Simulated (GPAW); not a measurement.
## Energy-loss spectra of InP at finite momentum

Wanted: the plasmon energy of InP and how it moves with q. The cell comes from an older database entry, whose edges can differ from later determinations, mostly by under a per cent.

Program: GPAW 26.7.0. Level of theory: DFT, LDA, plane-wave PAW (GPAW data sets), scalar-relativistic, RPA, finite momentum transfer. Results are calculated unless marked as measured.

The database entry behind the starting cell differs from later determinations by our own check (0.1 to 0.3 % short, probably kX units), so it need not match the best structure at ambient conditions.

## (1) Set-up

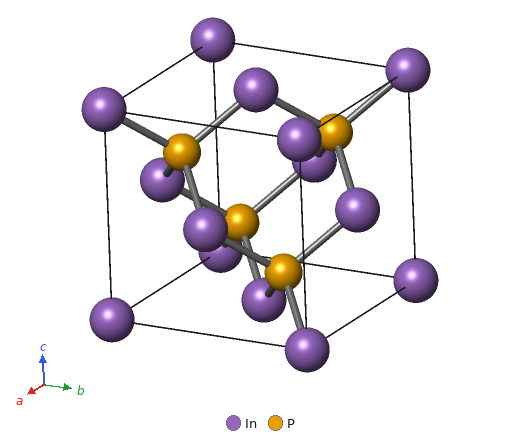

The cell as given, slightly off an axis (indium purple, phosphorus orange). This picture shows the conventional cell, with its axes. Bonds to atoms that aren't drawn are left out. Some periodic images of atoms are drawn too.

As a file:

```xyz
2
Lattice="0.0000 2.9305 2.9305 2.9305 0.0000 2.9305 2.9305 2.9305 0.0000" Properties=species:S:1:pos:R:3 pbc="T T T"
In    0.0000    0.0000    0.0000
P     4.3957    4.3957    4.3957
```

## (2) Bands for the response

The response needs many more empty bands than the density does.

This step: DFT, LDA, plane-wave PAW (GPAW data sets), scalar-relativistic, bands at fixed density (GPAW 26.7.0).

File nscf.py:

```python
from ase.dft.bandgap import bandgap
from gpaw import GPAW, FermiDirac

calc = GPAW('gs.gpw').fixed_density(kpts={'size': (10, 10, 10), 'gamma': True}, nbands=53, convergence={'bands': 47},
                                    occupations=FermiDirac(0.001), txt='nscf.txt')
print('gap (eV)', bandgap(calc, output=None)[0])
print('direct gap (eV)', bandgap(calc, direct=True, output=None)[0])
print('top band over the Fermi level (eV)', min(calc.get_eigenvalues(kpt=k)[46] for k in range(len(calc.get_ibz_k_points()))) - calc.get_fermi_level())
calc.write('full.gpw', mode='all')
```

Run with:

```sh
OMP_NUM_THREADS=1 python nscf.py
```

Numbers of over 12 decimals in the logs are rounded to 6 here.

What it wrote:

```text
Diagonalizing LCAO Hamiltonian
Converting LCAO to pw mode
convergence criteria:
- Maximum integral of absolute [eigenst]ate change: 4e-08 eV^2 / valence electron
maximum number of iterations: 150

SCF iterations
|iter     |      energy | eigst |  dens |
|iter:   1||             | +3.86 |       |
|iter:   2||             | +2.54 |       |
|iter:   3||             | +1.51 |       |
[...]
|iter:  12||             | -6.88 |       |
|iter:  13||             | -7.36 |       |
|iter:  14||             | -7.76c|       |
SCF steps: 14
  __  _  _
 | _ |_)|_||  |
 |__||  | ||/\| - 26.7.0

Versions:
  Python: 3.12.14
  ASE:    3.29.0
  Numpy:  2.5.5
  Scipy:  1.18.1
  Libxc:  7.0.0

Input parameters:
  mode=PW(ecut=500.0),
  convergence={'bands': 47},
  gpts=array([24, 24, 24]),
  kpts=MonkhorstPack(size=(10, 10, 10), gamma=True),
  maxiter=150,
  nbands=53,
  occupations=Occupations(name='fermi-dirac', width=0.001, fixmagmom=False),
  parallel={},
  xc=XC(name='LDA')

--- standard output ---
gap (eV) 0.476970
direct gap (eV) 0.476970
top band over the Fermi level (eV) 38.223092
```

It took 2.5 min on 1 thread of Arm Neoverse N1, shared host; peak memory 0.21 GiB.

This step gave:

* gap on the k-mesh: 0.4770 eV
* direct gap on the mesh: 0.4770 eV

## (3) Loss at finite momentum

At finite momentum transfer the loss function −Im 1/ε shows plasmons and single-particle transitions.

This step: DFT, LDA, plane-wave PAW (GPAW data sets), scalar-relativistic, RPA, finite momentum transfer (GPAW 26.7.0).

File eels.py:

```python
import numpy as np
from gpaw.response.df import DielectricFunction

df = DielectricFunction('full.gpw', frequencies={'type': 'nonlinear', 'domega0': 0.03, 'omega2': 8},
                        ecut=50,
                        eta=0.15,
                        nbands=47,
                        txt='df.txt')
for i, q_c in enumerate([[0.1000000000, 0.0000000000, 0.0000000000], [0.2000000000, 0.0000000000, 0.0000000000], [0.3000000000, 0.0000000000, 0.0000000000], [0.4000000000, 0.0000000000, 0.0000000000]]):
    df.get_eels_spectrum(xc='RPA', q_c=np.array(q_c), filename=f'eels_{i}.csv')
```

Run with:

```sh
OMP_NUM_THREADS=1 python eels.py
```

What it wrote:

```text
Using integrator: PointIntegrator
NonLinearFrequencyDescriptor(from 0.000 to 57.067 eV, 482 points)
Nonperiodic BCs:  [False False False]
Using integrator: PointIntegrator
NonLinearFrequencyDescriptor(from 0.000 to 57.067 eV, 482 points)
Nonperiodic BCs:  [False False False]

Calculating chi0 body with:
    Ground state adapter containing:
    Number of spins: 1
    Number of kpoints: 1000
    Number of irreducible kpoints: 47
    Number of completely occupied states: 9
    Number of partially occupied states: 9

    Linear response parametrization:
    q_c: [0.1, 0.0, 0.0]
    Number of frequency points: 482
    Planewave cutoff: 50.0
    Number of bands: 47
    Number of planewaves: 43
    Broadening (eta): 0.15

Integrating chi0 body.

Symmetries of q_c:
    Direct symmetries (Uq -> q): 6
    Indirect symmetries (TUq -> q): 0
In total 6 allowed symmetries.

220 groups of equivalent kpoints. 78.0% reduction.

Integral kind: spectral function
```

Wall time 2.5 min (1 thread); peak memory 0.27 GiB.

Read-outs, printed or worked out from the files:

| Property | Result |
| --- | --- |
| centre of weight of the strongest loss peak in the window | 14.16 eV |

The loss function −Im 1/ε(q,E) has structure finer than the step of the table below, so its rows give means over 2.5 eV, whole bins alone (the curve runs from 0 to 36 eV). Peaks (eV: height): q = 0.19 Å⁻¹ 14.13: 2.59; q = 0.37 Å⁻¹ 14.68: 2.26; q = 0.56 Å⁻¹ 15.25: 1.89; q = 0.74 Å⁻¹ 17.50: 1.61.

The momentum lies along (-0.58, 0.58, 0.58); sum at mesh points, not converged in k. Loss function −Im 1/ε(q,E) against energy loss; means over each step:

```
energy loss (eV)  q = 0.19 Å⁻¹  q = 0.37 Å⁻¹  q = 0.56 Å⁻¹  q = 0.74 Å⁻¹
             2.5        0.0350        0.0204        0.0117       0.00867
             5.0        0.0910        0.0854        0.0726        0.0596
             7.5         0.205         0.190         0.164         0.155
            10.0         0.445         0.435         0.391         0.329
            12.5          1.42          1.14         0.893         0.669
            15.0          1.97          1.90          1.60          1.20
            17.5          1.10          1.21          1.37          1.39
            20.0         0.840         0.894         0.975          1.10
            22.5         0.492         0.515         0.558         0.651
            25.0         0.381         0.379         0.390         0.427
            27.5         0.321         0.317         0.323         0.347
            30.0         0.252         0.258         0.262         0.269
            32.5         0.194         0.200         0.202         0.204
```

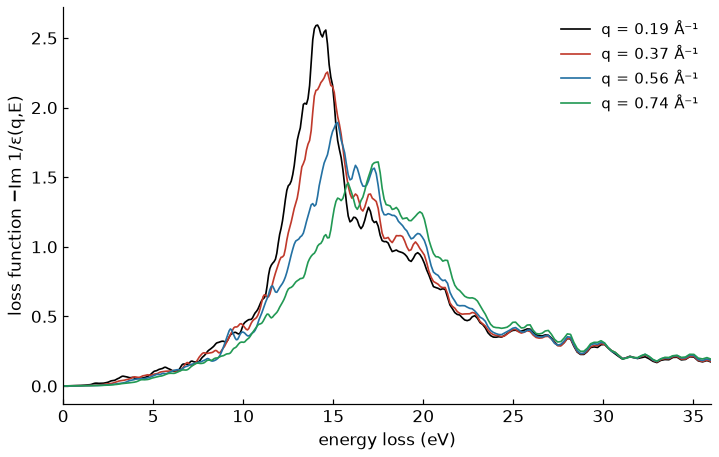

Loss function −Im 1/ε(q,E) against energy loss.

## (4) Summary of results

* centre of weight of the strongest loss peak in the window (loss at finite momentum, q = 0.19 per Å): 14.2 eV

At q = 0.19 Å⁻¹ the loss function has distinct maxima near 14.1 eV and 17.0 eV. Loss at finite momentum: the centre of weight of the main loss peak, taken over the points above half height, moves from 14.2 eV at q = 0.19 Å⁻¹ to 17.3 eV at 0.74 Å⁻¹. Heights and fine structure depend on the k-mesh and the broadening typed. The window ends at 36 eV, and stronger loss can lie above it. Excitons are missing, and the LDA gap sets the onset of loss too low as a rule.

[Machine, clock and banner lines and Python warnings are left out of the logs.]

[Logs are printed without paths, hosts, clocks, repeated set-up lines and the standing remarks that a program may print on its own settings, such as how far it seeks lower states.]

[Hosts, paths, dates, database ids (printed as entryN), source tags and the programs' standing remarks are cut or masked in the printed files.]
